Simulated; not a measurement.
# MoTe₂: density of states by element and shell

MoTe₂ (space group P6₃/mmc, No. 194), with a = 3.518 Å and c = 13.974 Å. Calculated with the PBEsol functional (a plane-wave cutoff of 420 eV and 12 × 12 × 2 k-points); the density of states was taken on 12 × 12 × 4 k-points. The curves are smoothed (Gaussian, σ = 0.1 eV). Zero is the top of the valence band.

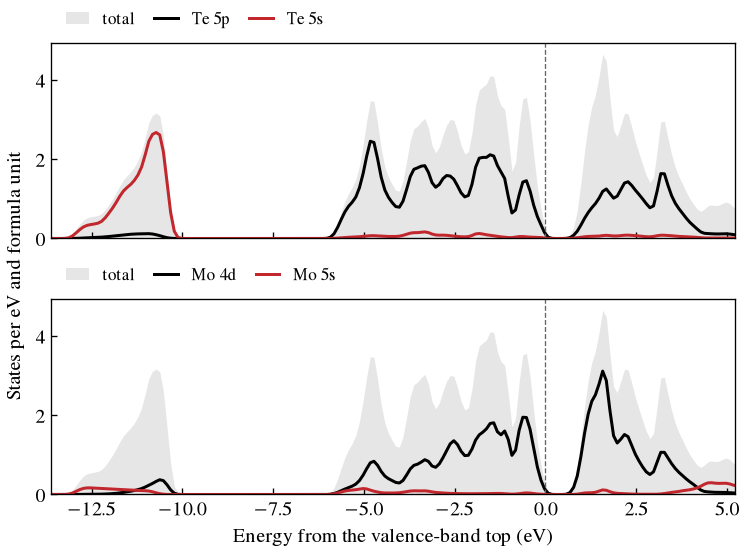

The uppermost 1 eV of the filled states is a mix of Mo 4d (55 %) and Te 5p (40 %). Above the gap of 0.7 eV, the first 1.5 eV of empty states are mostly Mo 4d (63 %) with Te 5p (30 %). The tallest filled peak in the plot stands near −1.5 eV and is a mix of Te 5p (52 %) and Mo 4d (43 %). Two groups of filled states stand apart in the plot, 4.5 eV from each other: 14 electrons per formula unit between −5.8 and 0.0 eV (Te 5p leads) and 4 electrons per formula unit between −13.0 and −10.3 eV (Te 5s leads).

PBEsol as a rule gives too small a gap. The run has no spin–orbit coupling, which matters for Te.

Measured cost: 13 s on 4 threads of Arm Neoverse V1, shared host (SCF and DOS, PBEsol, Te2Mo, 6 atoms, k-mesh 12×12×2, cutoff 420 eV, dense mesh 12×12×4).
